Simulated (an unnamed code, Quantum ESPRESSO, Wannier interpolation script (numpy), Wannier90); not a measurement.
# SbAs: spin Hall conductivity from Wannier functions, part 2 of 3

How well does SbAs turn a charge current into a spin current?

Quantum ESPRESSO and Wannier90; PBE, plane waves, spinors with spin–orbit coupling; Wannier interpolation.

So far. Step 2 (Self-consistent run): The run, held to time reversal, converged; its Fermi energy lies at 10.21 eV on this program's zero.

### Step 7. Check of the interpolation

Level of this step: PBE plane-wave DFT on spinors with spin-orbit coupling, PseudoDojo norm-conserving fully relativistic potentials; Wannier interpolation (Wannier90).

Before any sum the model is held against the path.

Input file w.win:

```
(the same file with)
geninterp = true
```

Command:

```sh
$ OMP_NUM_THREADS=1 postw90.x w > geninterp.out
```

Log:

```text
[excerpt: banners, tables of k-points and intermediate centres left out]
                                    SYSTEM
                                    ------
                              Lattice Vectors (Ang)
                    a_1     2.032714   1.173588   3.716594
                    a_2    -2.032714   1.173588   3.716594
                    a_3     0.000000  -2.347176   3.716594
                   Unit Cell Volume:      53.19715  (Ang^3)
                        Reciprocal-Space Vectors (Ang^-1)
                    b_1     1.545516   0.892304   0.563525
                    b_2    -1.545516   0.892304   0.563525
                    b_3    -0.000000  -1.784608   0.563525
 *----------------------------------------------------------------------------*
 |   Site       Fractional Coordinate          Cartesian Coordinate (Ang)     |
 +----------------------------------------------------------------------------+
 | sb   1   0.22910   0.22910   0.22910   |    0.00000   0.00000   2.55440    |
 | as   1   0.77090   0.77090   0.77090   |   -0.00000   0.00000   8.59536    |
 *----------------------------------------------------------------------------*
 *-------------------------------- POSTW90 -----------------------------------*
 |  Number of Wannier Functions               :                16             |
 |  Number of electrons per state             :                 1             |
 |  Scissor shift applied to conduction bands :             0.000             |
 |  Number of valence bands                   :       not defined             |
 |  Fermi energy (eV)                         :             0.000             |
 |  Output verbosity (1=low, 5=high)          :                 1             |
 |  Timing Level (1=low, 5=high)              :                 1             |
[... cut ...]
 *----------------------------------------------------------------------------*
 *----------------------------------------------------------------------------*
 *------------------------Generic Band Interpolation--------------------------*
 |  Compute Properties at given k-points      :                 T             |
 |  Calculate band gradients                  :                 F             |
 |  Write data into a single file             :                 T             |
 *----------------------------------------------------------------------------*
 *---------------------------------- K-MESH ----------------------------------*
 +----------------------------------------------------------------------------+
 |                    Distance to Nearest-Neighbour Shells                    |
 |                    ------------------------------------                    |
 |          Shell             Distance (Ang^-1)          Multiplicity         |
 |          -----             -----------------          ------------         |
 +----------------------------------------------------------------------------+
 | The b-vectors are chosen automatically                                     |
 | The following shells are used:                       1,  2                 |
 +----------------------------------------------------------------------------+
 |                        Shell   # Nearest-Neighbours                        |
 |                        -----   --------------------                        |
 |                          1               2                                 |
 |                          2               6                                 |
 +----------------------------------------------------------------------------+
 | Completeness relation is fully satisfied [Eq. (B1), PRB 56, 12847 (1997)]  |
 +----------------------------------------------------------------------------+
 |                  b_k Vectors (Ang^-1) and Weights (Ang^2)                  |
 |                  ----------------------------------------                  |
 |            No.         b_k(x)      b_k(y)      b_k(z)        w_b           |
 |            ---        --------------------------------     --------        |
 +----------------------------------------------------------------------------+
 |                           b_k Directions (Ang^-1)                          |
 |                           -----------------------                          |
 |            No.           x           y           z                         |
 |            ---        --------------------------------                     |
 +----------------------------------------------------------------------------+
 Reading restart information from file w.chk :
 written on   at 23:18:05 ... done
 *---------------------------------------------------------------------------*
 |                      Generic Band Interpolation routines                  |
 *---------------------------------------------------------------------------*
 |                                All done.                                  |
 *---------------------------------------------------------------------------*
 *===========================================================================*
 *===========================================================================*
 All done: postw90 exiting
```

Wannier model against the run's bands. Electronic bands along the path, in eV, zero at the Fermi level; # counts the bands kept:

| point | #5 | #6 | #7 | #8 | #9 | #10 | #11 | #12 |
| --- | --- | --- | --- | --- | --- | --- | --- | --- |
| Γ | -1.79 | -1.79 | -1.57 | -1.57 | 2.16 | 2.16 | 2.93 | 2.93 |
| T | -1.27 | -1.27 | -0.57 | -0.57 | 0.59 | 0.59 | 0.96 | 0.96 |
| H2 | -4.82 | -4.73 | -1.03 | -1.02 | 1.06 | 1.08 | 5.21 | 5.30 |
| H0 | -4.82 | -4.73 | -1.03 | -1.02 | 1.06 | 1.08 | 5.21 | 5.31 |
| L | -2.22 | -2.22 | -0.42 | -0.42 | -0.11 | -0.11 | 0.55 | 0.55 |
| Γ | -1.79 | -1.79 | -1.57 | -1.57 | 2.16 | 2.16 | 2.93 | 2.93 |

The same for DFT:

| point | #5 | #6 | #7 | #8 | #9 | #10 | #11 | #12 |
| --- | --- | --- | --- | --- | --- | --- | --- | --- |
| Γ | -1.79 | -1.79 | -1.57 | -1.57 | 1.87 | 1.87 | 2.78 | 2.78 |
| T | -1.27 | -1.27 | -0.57 | -0.57 | 0.59 | 0.59 | 0.96 | 0.96 |
| H2 | -4.82 | -4.74 | -1.02 | -1.01 | 1.06 | 1.08 | 4.72 | 4.83 |
| H0 | -4.82 | -4.74 | -1.02 | -1.01 | 1.06 | 1.08 | 4.72 | 4.83 |
| L | -2.22 | -2.22 | -0.42 | -0.42 | -0.11 | -0.11 | 0.55 | 0.55 |
| Γ | -1.79 | -1.79 | -1.57 | -1.57 | 1.87 | 1.87 | 2.78 | 2.78 |

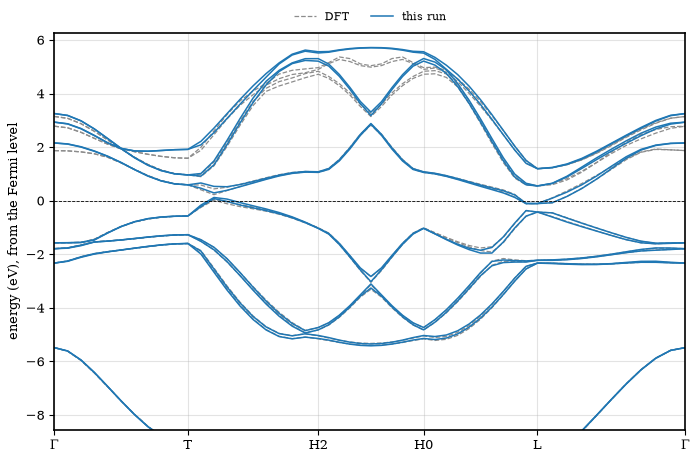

Electronic bands along the path; dashed: DFT.

This step gave:

| Property | Result |
| --- | --- |
| miss along the path near the Fermi energy, r.m.s. | 0.0278 eV |
| miss along the path near the Fermi energy, largest | 0.1382 eV |

### Step 8. Sums over the zone

The spin Berry curvature peaks sharply where spin–orbit coupling splits states near the Fermi energy, so the sum is repeated on finer meshes, and a temperature smooths the occupation step.

A script takes Wannier90's subspace and gauge as they are, with no iterations of its own, and reads the exact spin matrices. Pairs of states closer than 0.02 eV are damped in the spin and orbital sums (the key broadening serves the optics alone). Meshes are rounded to multiples of the Wannier mesh, and the results are averaged over the point group, which imposes its zeros and equalities. 

Input file berry.in:

```
seed = w
model = wannier90
reduce_mesh = true
fermi_energy = 10.21200
temperature = 100
threads = 2
electrons = 10
meshes = 28 28 28  64 64 64  92 92 92
outer_window = -3.51 18.27
frozen_window = -3.51 11.31
broadening = 0.2
plane = -0.5 -0.5 -0.0  1 0 0  0 1 0
plane_points = 61
node_window = 0.2
node_mesh = 14
```

Command:

```sh
$ python berry.py berry.in
```

Log:

```text
Wannier interpolation of Berry-phase quantities

 bands 26, functions 16, k-points 64 (4 4 4), neighbours 8
 states in the outer window: 18 to 24; frozen: 10 to 14
 subspace: Omega_I = 22.2780 A^2 [...]; least singular value of the projections 5.96e-01; [...]; share on the trial orbitals 0.9907
 total spread 32.7796 A^2
   n      centre (A)                     spread (A^2)
   1    0.0000    0.0000    2.5437     1.5322
   2    0.0000    0.0000    2.5437     1.5322
   3    0.0000    0.0000    2.5540     2.4740
   4    0.0000    0.0000    2.5540     2.4740
   5    0.0000   -0.0713    2.6284     2.5010
   6    0.0000   -0.0713    2.6284     2.5010
[...]
sums are averaged over 12 operations of the point group (6 with time reversal)
 Fermi level of the model for 10 electrons at 100 K: 10.2904 eV (+78 meV from the typed one)
 model ready after 4 s

 anomalous Hall conductivity at the Fermi level (S/cm)
   mesh            T = 0: yz          zx          xy    |  T: yz          zx          xy       seconds   points summed
   28   28   28          0.0         0.0         0.0  |         0.0         0.0         0.0       5.9     21952
   64   64   64          0.0         0.0         0.0  |         0.0         0.0         0.0       7.1     26688
   92   92   92          0.0         0.0         0.0  |         0.0         0.0         0.0      19.6     73984
 mesh 28 28 28: spin Hall z:xy x:yz y:zx     688.6     227.5     130.3; orbital    -297.6    -637.5      77.2; Nernst   0.000   0.000   0.000
 mesh 64 64 64: spin Hall z:xy x:yz y:zx     657.6     264.3      94.1; orbital    -291.4    -639.5      84.3; Nernst   0.000   0.000   0.000
 mesh 92 92 92: spin Hall z:xy x:yz y:zx     656.0     270.4     103.6; orbital    -292.3    -639.6      84.1; Nernst   0.000   0.000   0.000
 largest part removed by the averaging on the shifted mesh 28 28 28 (noise of model and mesh): ahc 88, shc 95, ohc 22

 at the Fermi level, T = 100 K: states below 10.000, density of states 0.284 /eV a cell
[...]
plasma energies xx yy zz (eV):    2.477    2.477    2.381
[...]
spin Hall conductivity ((hbar/e) S/cm); rows current, columns field
   x        89.8        0.0        0.0
             0.0      -89.8      270.4
             0.0     -103.6        0.0
   y         0.0      -89.8     -270.4
           -89.8        0.0        0.0
           103.6        0.0        0.0
   z         0.0      656.0        0.0
          -656.0        0.0        0.0
             0.0        0.0        0.0
 orbital (atom-centred) Hall conductivity ((hbar/e) S/cm); rows current, columns field
   x       209.8        0.0        0.0
             0.0     -209.8     -639.6
             0.0      -84.1        0.0
   y         0.0     -209.8      639.6
          -209.8        0.0        0.0
            84.1        0.0        0.0
   z         0.0     -292.3        0.0
           292.3        0.0        0.0
             0.0        0.0        0.0
 Berry curvature dipole D_ab:   0.0000  -0.2043   0.0000   0.2043   0.0000   0.0000   0.0000   0.0000   0.0000

[...]
curvature map on 61 x 61 points: largest |Omega| x y z (A^2)       43.5       37.6       30.1

 touching points of neighbouring bands within 0.2 eV: 24 found (1 s; the search isn't exhaustive)
    k (fractional)              lower band  E-EF (eV)  Chern number
   0.3612   0.2247   0.2247        9       0.081 line or unresolved
   0.2247   0.2247   0.3612        9       0.081 line or unresolved
   0.2247   0.3612   0.2247        9       0.081 line or unresolved
  -0.2089  -0.3219  -0.2089        9      -0.189 line or unresolved
  -0.2089  -0.2089  -0.3219        9      -0.189 line or unresolved
  -0.3219  -0.2089  -0.2089        9      -0.189 line or unresolved
   0.0943   0.0943   0.4170       11      -0.028 line or unresolved
   0.0943   0.4170   0.0943       11      -0.028 line or unresolved
   0.4170   0.0943   0.0943       11      -0.028 line or unresolved
  -0.1162  -0.1162  -0.3992       11       0.056 line or unresolved
  -0.1162  -0.3992  -0.1162       11       0.056 line or unresolved
  -0.3992  -0.1162  -0.1162       11       0.056 line or unresolved
  -0.0871  -0.0416  -0.4873       11      -0.015 line or unresolved
  -0.0416  -0.0871  -0.4873       11      -0.015 line or unresolved
  -0.0871  -0.4873  -0.0416       11      -0.015 line or unresolved
  -0.4873  -0.0871  -0.0416       11      -0.015 line or unresolved
  -0.4873  -0.0416  -0.0871       11      -0.015 line or unresolved
  -0.0416  -0.4873  -0.0871       11      -0.015 line or unresolved
   0.0871   0.0416   0.4873       11      -0.015 line or unresolved
   0.4873   0.0871   0.0416       11      -0.015 line or unresolved
   0.0871   0.4873   0.0416       11      -0.015 line or unresolved
   0.0416   0.0871   0.4873       11      -0.015 line or unresolved
   0.0416   0.4873   0.0871       11      -0.015 line or unresolved
   0.4873   0.0416   0.0871       11      -0.015 line or unresolved

 done after 38 s
```

The job ended after 39 s (2 threads; peak memory 0.13 GiB; 75 s of CPU time).

Counting electrons on the dense mesh moves the Fermi energy by +78 meV from the typed one; the mesh and smearing of the self-consistent run and the miss of the model all enter. All sums of the script use the moved value.

The model follows the run's bands within 1.1 eV of the Fermi energy to 28 meV r.m.s. and 138 meV at worst, inside the 50 and 400 meV that were set as limits.

On the meshes from coarse to fine the spin Hall component z:xy at 100 K reads 689, 658 and 656 (hbar/e) S/cm. The last step changes it by under 1 %, so at the Fermi energy the sum has settled for this model.

T = 100 K, mesh [92, 92, 92]; the frozen window ends at +1.1 eV, and values beyond are untested. Table of spin Hall conductivity by shift of the Fermi energy, zero at the neutral filling; values in (hbar/e) S/cm:

| shift of the Fermi energy (eV) | z:xy | x:yz | y:zx |
| --- | --- | --- | --- |
| -1.50 | 111 | 89.6 | -33.7 |
| -1.25 | 51.7 | 17 | 44.9 |
| -1.00 | 118 | 5.5 | 14.1 |
| -0.75 | 153 | 25.7 | -34.1 |
| -0.50 | 157 | 130 | -12.1 |
| -0.25 | 192 | 134 | 42.6 |
| 0.00 | 656 | 270 | 104 |
| 0.25 | 1022 | 453 | 119 |
| 0.50 | 586 | 313 | -186 |
| 0.75 | 595 | 325 | -251 |
| 1.00 | 455 | 343 | -38.7 |
| 1.25 | 74.5 | 360 | 144 |
| 1.50 | -318 | 293 | 114 |

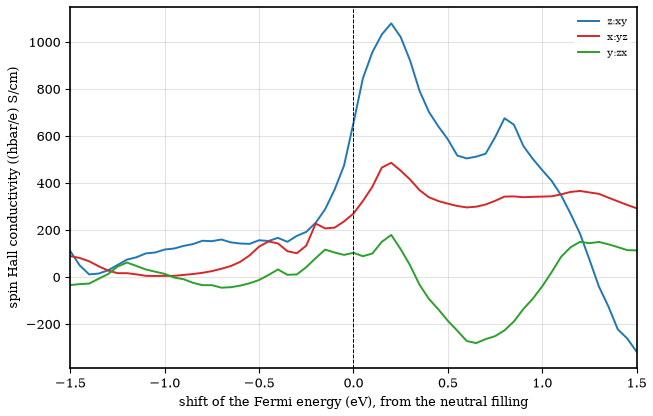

Spin Hall conductivity against shift of the Fermi energy.

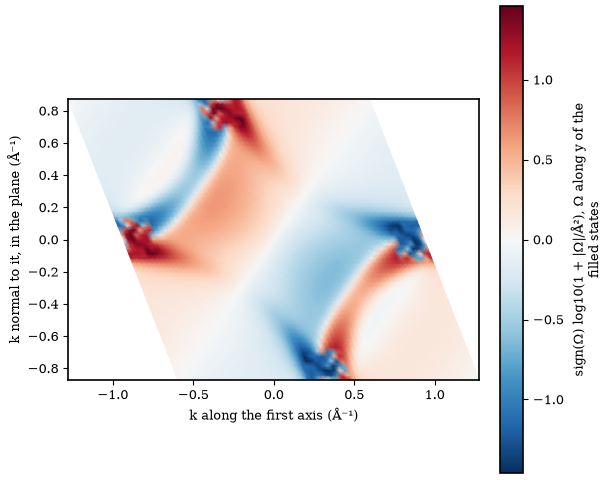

Sign(Ω) log10(1 + |Ω|/Å²), Ω along y of the filled states over k along [1.0, 0.0, 0.0] and k along [0.0, 1.0, 0.0].

Touching points found near the Fermi energy:

| k1 | k2 | k3 | lower band of the model | E - EF (eV) | Chern number (0: line or unresolved) |
| --- | --- | --- | --- | --- | --- |
| 0.3612 | 0.2247 | 0.2247 | 9 | 0.081 | 0 |
| 0.2247 | 0.2247 | 0.3612 | 9 | 0.081 | 0 |
| 0.2247 | 0.3612 | 0.2247 | 9 | 0.081 | 0 |
| -0.2089 | -0.3219 | -0.2089 | 9 | -0.189 | 0 |
| -0.2089 | -0.2089 | -0.3219 | 9 | -0.189 | 0 |
| -0.3219 | -0.2089 | -0.2089 | 9 | -0.189 | 0 |
| 0.0943 | 0.0943 | 0.417 | 11 | -0.028 | 0 |
| 0.0943 | 0.417 | 0.0943 | 11 | -0.028 | 0 |
| 0.417 | 0.0943 | 0.0943 | 11 | -0.028 | 0 |
| -0.1162 | -0.1162 | -0.3992 | 11 | 0.056 | 0 |
| -0.1162 | -0.3992 | -0.1162 | 11 | 0.056 | 0 |
| -0.3992 | -0.1162 | -0.1162 | 11 | 0.056 | 0 |
| -0.0871 | -0.0416 | -0.4873 | 11 | -0.015 | 0 |
| -0.0416 | -0.0871 | -0.4873 | 11 | -0.015 | 0 |
| -0.0871 | -0.4873 | -0.0416 | 11 | -0.015 | 0 |
| -0.4873 | -0.0871 | -0.0416 | 11 | -0.015 | 0 |
| -0.4873 | -0.0416 | -0.0871 | 11 | -0.015 | 0 |
| -0.0416 | -0.4873 | -0.0871 | 11 | -0.015 | 0 |
| 0.0871 | 0.0416 | 0.4873 | 11 | -0.015 | 0 |
| 0.4873 | 0.0871 | 0.0416 | 11 | -0.015 | 0 |
| 0.0871 | 0.4873 | 0.0416 | 11 | -0.015 | 0 |
| 0.0416 | 0.0871 | 0.4873 | 11 | -0.015 | 0 |
| 0.0416 | 0.4873 | 0.0871 | 11 | -0.015 | 0 |
| 0.4873 | 0.0416 | 0.0871 | 11 | -0.015 | 0 |

Lorentzian half width 0.2 eV; sound only where both levels lie in the frozen window. The interband conductivity by photon energy:

| photon energy (eV) | Re xx = Re yy (S/cm) | Re zz (S/cm) |
| --- | --- | --- |
| 0.000 | 2166 | 1371 |
| 0.500 | 4558 | 2031 |
| 1.000 | 7417 | 3187 |
| 1.500 | 8946 | 5035 |
| 2.000 | 9306 | 8022 |
| 2.500 | 8852 | 12294 |
| 3.000 | 6469 | 8476 |
| 3.500 | 4984 | 6133 |
| 4.000 | 3808 | 4365 |
| 4.500 | 3099 | 3122 |
| 5.000 | 2550 | 2379 |
| 5.500 | 2161 | 1840 |
| 6.000 | 1866 | 1481 |

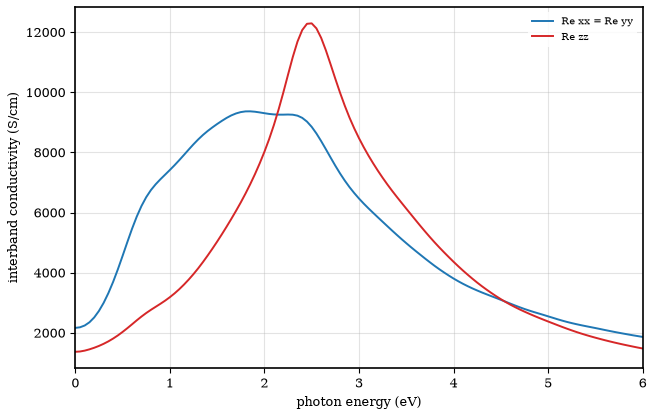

Interband conductivity, plotted against photon energy.

(Part 2 of 3 ends here.)

[Logs and program files are shortened in this print: banners, set-up blocks, solver, clock and traceback lines can be left out without a mark of their own.]

[Logs are printed without paths, hosts, clocks, repeated set-up lines and the standing remarks that a program may print on its own settings, such as how far it seeks lower states.]

[Hosts, paths, dates, database ids (printed as entryN), source tags and the programs' standing remarks are cut or masked in the printed files.]

[Where a cell is said to come from a database of computed structures, the database is the Materials Project.]

[Lattice constants of own cells that a recipe calls measured were typed without a cited source.]

[This study's Quantum ESPRESSO runs used version 7.5.]
